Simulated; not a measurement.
## CsI: optical spectrum from first principles

Wanted: where CsI starts to absorb, how strongly, and its refractive index.

Main program and level: unnamed code; DFT, PBE, plane-wave PAW, default files, scalar-relativistic, independent-particle optical response without local fields.

## Step 1: The structure

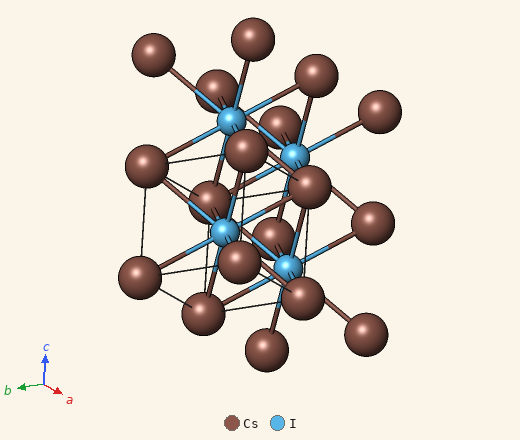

Start, viewed from a free direction; caesium brown, iodine blue. 2×1×2 cells are drawn. Some periodic images of atoms are drawn too.

## Step 2: Ground state and bands

The self-consistent density comes first; it also tells whether there is a gap, which decides the occupations and the need for a Drude term.

This step: DFT, PBE, plane-wave PAW, default files, scalar-relativistic, ground state.

Contents of input.yaml:

```yaml
crystal:
  lattice:
    - [4.5667, 0.0, 0.0]
    - [0.0, 4.5667, 0.0]
    - [0.0, 0.0, 4.5667]
  atoms:
    - { symbol: Cs, position: [0.0, 0.0, 0.0] }
    - { symbol: I, position: [0.5, 0.5, 0.5] }
kpoints:
  mp_grid: { grid: [5, 5, 5] }
  band_path:
    path:
      - [[0.0, 0.0, 0.0], [0.0, 0.5, 0.0], [0.5, 0.5, 0.0], [0.0, 0.0, 0.0], [0.5, 0.5, 0.5], [0.0, 0.5, 0.0]]
      - [[0.5, 0.5, 0.0], [0.5, 0.5, 0.5]]
    npoints: 10
scf:
  occupations: { method: fermi_dirac, width: 0.05 }
  n_extra_bands: 6
hamiltonian:
  xc: pbe
  pseudopotentials: { kind: paw }
output:
  forces: true
  stress: true
  populations: true
  write_bands: true
  write_density: true
  write_potential: true
  elf: true
  volumetric_format: npy
```

The run is started by

```
$ dft run input.yaml --threads 4 --pin off --max-ram 8192MiB --backend cpu --events-out ev --progress --plain --runs-dir out
```

Numbers of over 12 decimals in the logs are rounded to 6 here.

Log:

```text
scf.n_extra_bands = 6 over 13 filled bands (N_el = 26.0): the run solves 19 bands
Engine: dft, aarch64-unknown-linux-gnu
Pseudopotentials: kind: paw
Pseudopotential: Cs, paw, valence charge 9, recommended cutoff 420 eV (normal), Cs.paw
Pseudopotential: I, paw, valence charge 17, recommended cutoff 420 eV (normal), I.paw
Functional definition: PBE
  parameter kappa = 0.804
  parameter beta = 0.066725
  exchange = pbe_x(kappa = kappa, mu = beta*pi^2/3)
  correlation = pbe_c(beta = beta)
Crystal: 2 atoms, lattice volume = 95.237 Å³
Basis set: ecut = 420 eV, 1863 PW (Γ), exchange–correlation on 64×64×64 points (8 copies of the dense FFT grid, shifted against one another)
Bands: 19, of which v1, the nominal top of the filled ones, is band 13 counted from 1 (12 counted from 0)
Symmetry: 48 space group operations
Space group: Pm-3m (ITA 221), of the structure as read, at distance tolerance 4.6e-5 Å
k-points: 10 of 125
Non-local potential: Cs, projectors of the file, l = 0: 3, l = 1: 2, l = 2: 2, l = 3: 2
Non-local potential: I, projectors of the file, l = 0: 2, l = 1: 2, l = 2: 2, l = 3: 2
PAW form: soft (Blöchl's): semilocal exchange-correlation on the pseudo side does not see the compensation charge
PAW one-centre angular grid: Cs, 194 points (default); XC on 64 Gauss nodes
PAW one-centre angular grid: I, 590 points (default); XC on 64 Gauss nodes
Initial density: superposition of atomic densities (neutral atoms: chi_scale 0, normalization atom), corrected by the library's trained network
Initial wavefunctions: pseudopotential atomic-orbital guess
Functional: x = pbe(κ = 0.804, μ = 0.219515), c = pbe(β = 0.066725)
SCF iter   1: F=—  HF=-13186.737656 eV  |F-HF|=—  |Δ(HF+E_count)|=         —  Δρ=3.65e-4  dr2=8.09e-5  ethr=1.77e-3  ⟨swp⟩=9.1  Hψ=1133  notcnv=0
preconditioner: auto → Resta (q_TF=auto, 2.197 Å⁻¹)  ε∞=2.5  [insulator: Δε(μ)=3.943 eV  Ē_g=11.466 eV  σ=0.050 eV  W_gap=1.00  n_scr=18 (ndim 8)  ℏωp=14.2 eV  f_vac=0.025  D(μ)=0.00/eV (n_scr^D=0)  ε∞_Penn≈2.5]
SCF iter   2: F=—  HF=-13186.738543 eV  |F-HF|=—  |Δ(HF+E_count)|=   8.87e-4  Δρ=2.35e-4  dr2=5.51e-5  ethr=3.11e-7  ⟨swp⟩=3.4  Hψ=466  notcnv=0  defer=6
SCF iter   3: F=—  HF=-13186.738747 eV  |F-HF|=—  |Δ(HF+E_count)|=   2.05e-4  Δρ=9.73e-5  dr2=8.73e-6  ethr=2.12e-7  ⟨swp⟩=2.0  Hψ=244  notcnv=0  defer=6
SCF iter   4: F=—  HF=-13186.738789 eV  |F-HF|=—  |Δ(HF+E_count)|=   4.18e-5  Δρ=2.34e-5  dr2=3.39e-7  ethr=3.36e-8  ⟨swp⟩=2.0  Hψ=244  notcnv=0  defer=6
SCF iter   5: F=—  HF=-13186.738789 eV  |F-HF|=—  |Δ(HF+E_count)|=   1.48e-7  Δρ=7.61e-6  dr2=1.08e-7  ethr=1.30e-9  ⟨swp⟩=2.0  Hψ=304  notcnv=0  defer=6
SCF iter   6: F=-13186.738789 eV  HF=-13186.738789 eV  |F-HF|=8.41e-9  |Δ(HF+E_count)|=   2.02e-8  Δρ=2.43e-6  dr2=1.38e-8  ethr=3.85e-10  ⟨swp⟩=13.6  Hψ=1386  notcnv=0
SCF 1 converged in 6 iterations: F = -13186.738789 eV  dr2 = 1.38e-8
  greatest PAW one-centre occupation: 0.999 electrons in one spin orbital (limit 2), on the I atom at site 1 (counted from 0), in its partial waves of l = 2
NSCF: frozen V_eff on 62 k-points
SCF converged after 6 iterations
Free energy (F): -13186.738789 eV
Harris-Foulkes:  -13186.738789 eV  (|F-HF|=8.41e-9)
Internal energy: -13186.738789 eV  (E = F + TS)
E sigma→0 (E₀):  -13186.738789 eV
Fermi energy:    5.979176 eV
--- Per-component energies (eV) ---
  E_band       = -434.273829
  E_kinetic    = 331.755057
  E_local      = -2447.970870  (includes V_loc(G=0)·N_el)
  E_nonlocal   = -60.040833
  E_hartree    = 1218.309036
  E_xc         = -303.041225
  E_vxc        = -255.935569  (∫ρ·V_xc dr)
  E_paw        = -9883.759850  (= ΣΔE_a)
  E_vpaw       = -438.694037  (= ΣTr[D̂ρ^β])
  E_aug_tail   = 0.000003  (compensation charges beyond the density's cutoff)
  E_ewald      = -2041.990108
  E_smearing   = -0.000000  (= −TS)
  E_closure    = -0.000000  (closes the sum)
  Σ components = -13186.738789   (vs F -13186.738789, Δ=0.00e0)
--- Forces (eV/Å), atoms counted from 1 ---
  atom   1  Cs    -0.00000000     0.00000000    -0.00000000
  atom   2  I     -0.00000000    -0.00000000     0.00000000
  max |Σ_I F_I| component: 4.08e-30 eV/Å
--- Stress (GPa, compression-positive) ---
        0.756058      -0.000000       0.000000
        0.000000       0.756058      -0.000000
        0.000000       0.000000       0.756058
  P = ⅓ Tr σ = 0.7561 GPa (7.561 kbar)
--- Band table (eV; the first three rows and the last of 10) ---
  k-point 0: bands = [... 9 lower, -3.0906, 3.8966, 3.8966, 3.8966, 7.8715, 8.1779, 8.1779, 11.7670, ... 2 higher]
  k-point 1: bands = [... 9 lower, -3.0689, 3.2755, 3.8460, 3.8460, 8.4131, 8.6451, 9.0329, 11.6561, ... 2 higher]
  k-point 2: bands = [... 9 lower, -3.0330, 2.5380, 3.7608, 3.7608, 9.0126, 10.0931, 10.4990, 11.0240, ... 2 higher]
  k-point 9: bands = [... 9 lower, -3.3241, 2.8042, 2.8042, 2.9327, 10.1034, 10.7239, 10.7239, 11.7378, ... 2 higher]
--- Löwdin populations: 2 sites ---
  site symbol       q [e]
     0     Cs      8.2736
     1      I     17.6492
  spilling = 0.002971 (of n_electrons = 26.000000)
```

Wall time 0.96 s (4 threads of Arm Neoverse V2, shared host); peak memory 0.35 GiB; 3.1 s of CPU time.

Read-outs, printed or worked out from the files:

| Quantity | Value |
| --- | --- |
| free energy | -13186.7388 eV |
| Fermi energy | 5.979 eV |
| gap by band count | 3.934 eV |
| electrons | 26 |
| symmetry operations | 48 |
| pressure | 0.7561 GPa |
| gap on the k-mesh | 3.934 eV |
| volume | 95.24 Å³ |
| gap on the path | 3.889 eV |
| least direct gap on the path | 3.975 eV |

There is a gap, 3.89 eV on the path, so no carriers' term is needed. The cell is left with a pressure of 0.8 GPa, as it stands unrelaxed at this level.

Electronic bands along the path, in eV, zero at the Fermi level; v1 is the highest filled band, c1 the lowest empty one:

```
    point     v4     v3     v2     v1    c1    c2    c3    c4
        Γ  -9.07  -2.08  -2.08  -2.08  1.89  2.20  2.20  5.79
        X  -9.01  -3.55  -2.23  -2.23  3.21  4.50  4.74  4.75
        M  -8.97  -2.85  -2.85  -2.00  2.26  2.94  4.12  4.12
        Γ  -9.07  -2.08  -2.08  -2.08  1.89  2.20  2.20  5.79
        R  -9.32  -3.30  -3.30  -3.30  5.19  5.19  5.19  5.88
        X  -9.01  -3.55  -2.23  -2.23  3.21  4.50  4.74  4.75
jump to M  -8.97  -2.85  -2.85  -2.00  2.26  2.94  4.12  4.12
        R  -9.32  -3.30  -3.30  -3.30  5.19  5.19  5.19  5.88
```

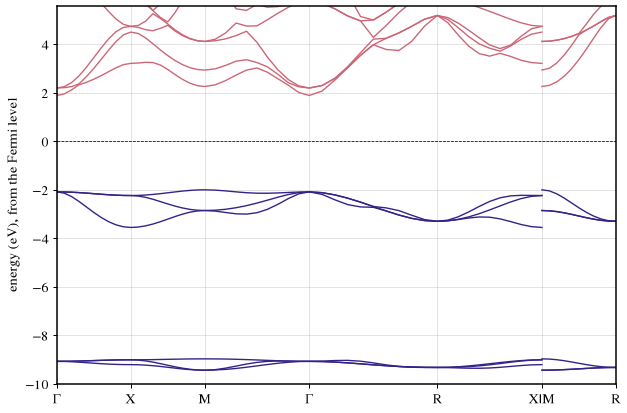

Electronic bands along the path; lines of filled and empty bands in two colours.

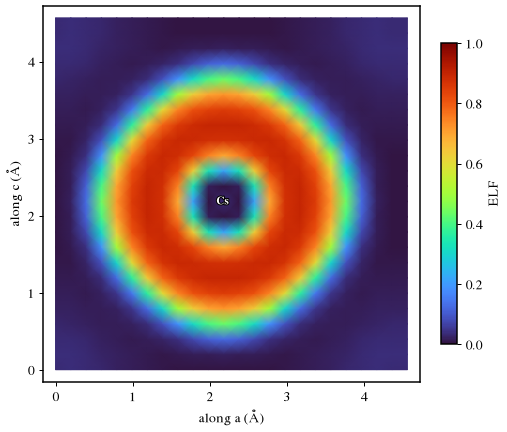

ELF in the ac plane at fractional y = 0.000, with atoms of Cs within 0.2 Å of it. It is the smooth field of the valence electrons, not physical close to the nuclei. The map starts off the cell's origin, so that atoms lie inside it.

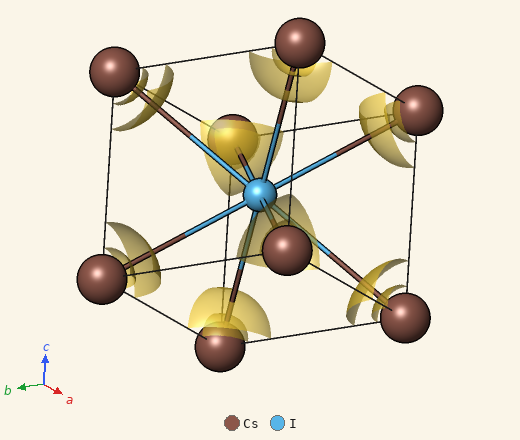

Surface of ELF = 0.82.

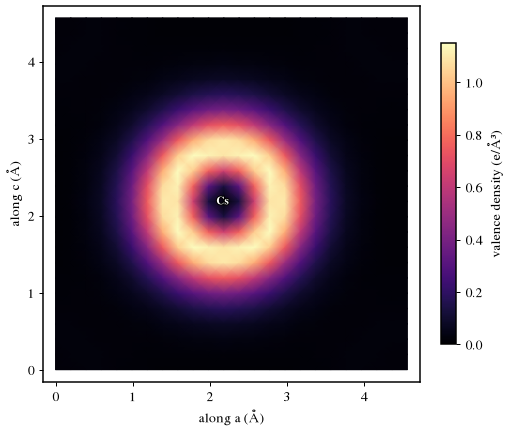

Valence density in the ac plane at fractional y = 0.000, with atoms of Cs within 0.2 Å of it. It is the smooth field of the valence electrons, not physical close to the nuclei. The map starts off the cell's origin, so that atoms lie inside it.

## Step 3: Spectrum

The spectrum is a sum over vertical transitions between filled and empty bands at the fixed density, so many empty bands are needed.

This step: DFT, PBE, plane-wave PAW, default files, scalar-relativistic, independent-particle optical response without local fields.

input.yaml, the sections that differ from step 2:

```yaml
kpoints:
  mp_grid: { grid: [5, 5, 5] }
scf:
  occupations: { method: fixed }
output:
  optics:
    e_range: [0, 22]
    de: 0.05
    sigma: 0.1
    nscf_kmesh: { grid: [8, 8, 8] }
    bands: { spectra_wanted_up_to: 22 }
# crystal, hamiltonian: as in step 2
```

Log:

```text
[...]
Crystal: 2 atoms, lattice volume = 95.237 Å³
Basis set: ecut = 420 eV, 1863 PW (Γ)
Bands: 17, of which v1, the nominal top of the filled ones, is band 13 counted from 1 (12 counted from 0)
Symmetry: 48 space group operations
[...]
k-points: 10 of 125
[...]
SCF iter   1: F=—  HF=-13186.737656 eV  |F-HF|=—  |Δ(HF+E_count)|=         —  Δρ=3.64e-4  dr2=8.50e-5  ethr=1.77e-3  ⟨swp⟩=6.3  Hψ=803  notcnv=0  defer=18
[...]
SCF iter   9: F=-13186.738783 eV  HF=-13186.738783 eV  |F-HF|=3.64e-12  |Δ(HF+E_count)|=  5.46e-12  Δρ=3.66e-8  dr2=2.31e-12  ethr=1.00e-12  ⟨swp⟩=7.1  Hψ=719  notcnv=0
SCF 1 converged in 9 iterations: F = -13186.738783 eV  dr2 = 2.31e-12
[...]
NSCF: frozen V_eff on 35 k-points
output.optics: what the bands over the 61 summed would add to eps1, eps2 and the energy-loss function is held between a lower and an upper bound (6 Lanczos steps). eps1, eps2 and their loss function (loss_summed_bands) are given on every row as the summed bands alone make them. Along an axis, on a row where the two bounds hold the loss function to about 1 % of the greater of itself and 0.5 % of |1/eps|, its cell (loss_completed) is given, with the completed eps1 and eps2 that it is formed of (a cell that is left empty reads nan in the table and null in the record). The two bounds hold it so along every axis on all 441 rows up to 22.000 eV. [rest of the remark cut]
SCF converged after 9 iterations
Free energy (F): -13186.738783 eV
[...]
Internal energy: -13186.738783 eV  (E = F + TS)
E sigma→0 (E₀):  -13186.738783 eV
Fermi energy:    3.937643 eV
[...]
--- Band table (eV; the first three rows and the last of 10) ---
  k-point 0: bands = [... 9 lower, -3.0907, 3.8967, 3.8967, 3.8967, 7.8715, 8.1779, 8.1779, 11.7670]
  k-point 1: bands = [... 9 lower, -3.0689, 3.2756, 3.8461, 3.8461, 8.4131, 8.6451, 9.0329, 11.6561]
  k-point 2: bands = [... 9 lower, -3.0331, 2.5381, 3.7609, 3.7609, 9.0126, 10.0931, 10.4990, 11.0240]
  k-point 9: bands = [... 9 lower, -3.3241, 2.8043, 2.8043, 2.9328, 10.1034, 10.7239, 10.7239, 11.7378]
```

Elapsed: 11 s, on 4 threads; peak memory 0.95 GiB.

Read-outs, printed or worked out from the files:

* electronic dielectric constant ε∞, mean over x, y and z (by symmetry where fewer were run): 3.726
* absorption onset, first axis (α over 10⁴ cm⁻¹, or the direct gap if that lies higher): 3.991 eV
* main peak of Im epsilon, first axis: 5.602 eV
* least direct gap on the mesh: 3.975 eV
* bands summed: 61
* spectra valid up to: 29.07 eV
* program's estimate of the k-sum error in Im epsilon: 0.07 %
* electrons in the f-sum: 22.11

The Im ε, any direction has structure finer than the step of the table below, so its rows give means over 1 eV, whole bins alone (the curve runs from 0 to 22 eV). Peaks (eV: height): 5.6: 7.63, 7.4: 6.96, 12.2: 3.16.

Table of Im ε, any direction by photon energy; means over each step:

```csv
photon energy (eV),"Im ε, any direction"
3,0
4,0.312
5,2.99
6,6.40
7,5.09
8,2.92
9,1.23
10,1.49
11,1.76
12,2.51
13,2.61
14,2.31
15,2.12
16,0.841
17,0.932
18,0.681
19,0.363
20,0.352
21,0.207
```

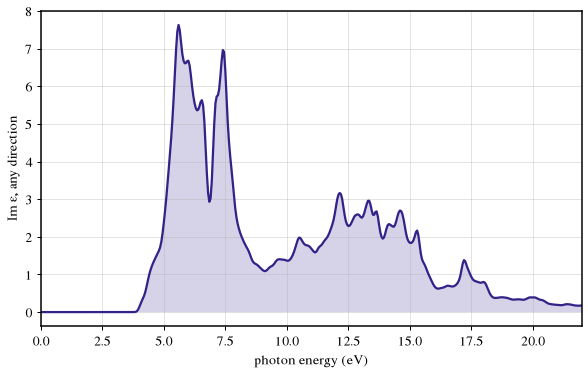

Im ε, any direction, plotted against photon energy.

Re ε, any direction against photon energy:

| photon energy (eV) | Re ε, any direction |
| --- | --- |
| 0 | 3.73 |
| 2 | 3.97 |
| 4 | 5.70 |
| 6 | 2.93 |
| 8 | -1.20 |
| 10 | 1.36 |
| 12 | 1.89 |
| 14 | 0.369 |
| 16 | -0.634 |
| 18 | -0.281 |
| 20 | 0.154 |
| 22 | 0.395 |

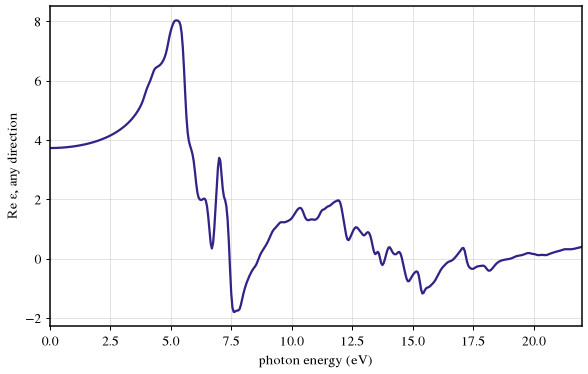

Re ε, any direction against photon energy.

The loss function −Im 1/ε at q → 0, any direction has structure finer than the step of the table below, so its rows give means over 1 eV, whole bins alone (the curve runs from 0 to 22 eV). Peaks (eV: height): 8.7: 0.767, 16.7: 1.47, 19.1: 2.95, 20.6: 3.19.

Table of loss function −Im 1/ε at q → 0, any direction by energy loss; means over each step:

| energy loss (eV) | loss function −Im 1/ε at q → 0, any direction |
| --- | --- |
| 3 | 0 |
| 4 | 0.00780 |
| 5 | 0.0417 |
| 6 | 0.129 |
| 7 | 0.178 |
| 8 | 0.355 |
| 9 | 0.638 |
| 10 | 0.356 |
| 11 | 0.339 |
| 12 | 0.290 |
| 13 | 0.349 |
| 14 | 0.432 |
| 15 | 0.428 |
| 16 | 0.900 |
| 17 | 1.10 |
| 18 | 1.28 |
| 19 | 2.67 |
| 20 | 2.46 |
| 21 | 2.13 |

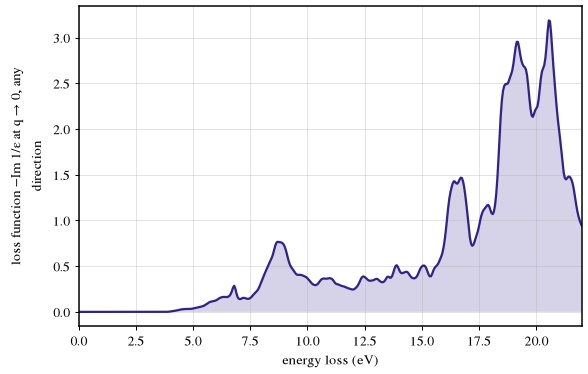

Loss function −Im 1/ε at q → 0, any direction against energy loss.

Values under 1 per cm are given as 1. Table of absorption coefficient, any direction by photon energy:

```csv
photon energy (eV),"absorption coefficient, any direction (1/cm)"
0.00,1
1.00,1
2.00,1
3.00,1
4.00,11024
5.00,2.1e5
6.00,9.0e5
7.00,7.1e5
8.00,1.1e6
9.00,5.4e5
10.00,5.4e5
11.00,7.1e5
12.00,1.1e6
13.00,1.3e6
14.00,1.3e6
15.00,1.7e6
16.00,1.4e6
17.00,9.4e5
18.00,1.4e6
19.00,8.4e5
20.00,7.4e5
21.00,3.9e5
22.00,3.0e5
```

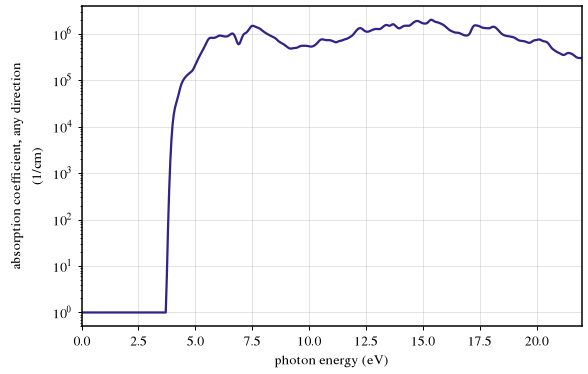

Absorption coefficient, any direction against photon energy.

Refractive index n and extinction k against photon energy:

```
photon energy (eV)      n       k
                 0   1.93       0
                 2   1.99       0
                 4   2.39  0.0272
                 6   2.26    1.48
                 8  0.850    1.39
                10   1.28   0.534
                12   1.63   0.864
                14   1.11   0.935
                16  0.389   0.886
                18  0.533   0.751
                20  0.535   0.364
                22  0.643   0.136
```

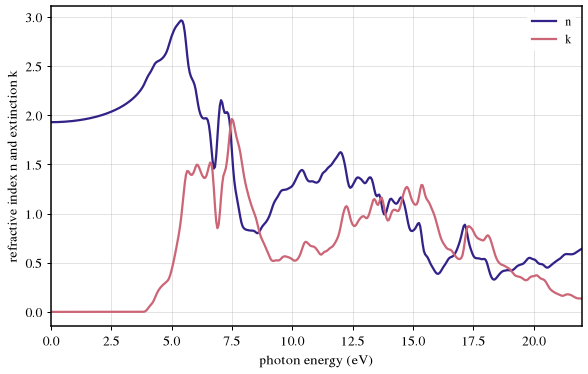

Refractive index n and extinction k against photon energy.

From ε follow the optical constants at some laser and lamp lines:

```
wavelength (nm)     n      k  R (%)        1/α
           1550  1.94  0.000   10.2  over 1 mm
           1064  1.95  0.000   10.4  over 1 mm
            633  1.99  0.000   11.0  over 1 mm
            532  2.02  0.000   11.4  over 1 mm
            450  2.07  0.000   12.1  over 1 mm
            365  2.17  0.000   13.6  over 1 mm
            193  1.97  1.376   26.5      11 nm
```

Rows near the edge hang on the gap, which this functional as a rule makes too small, and phonon-assisted absorption is left out.

A film 1 µm thick would pass 80 % of daylight and look colourless in transmission (x = 0.314, y = 0.331).

The f-sum over the summed bands holds 22.1 of the cell's 26 electrons outside the frozen cores, 14 of which lie in bands more than 12 eV below the Fermi level, whose transitions come at higher energies. Up to 22 eV the strength has a mean oscillator energy of 9.1 eV, well above the main peak, so higher transitions carry much of it.

[end of part 1 of 2]

[Logs are printed without paths, hosts, clocks, repeated set-up lines and the standing remarks that a program may print on its own settings, such as how far it seeks lower states.]

[Hosts, paths, dates, database ids (printed as entryN), source tags and the programs' standing remarks are cut or masked in the printed files.]
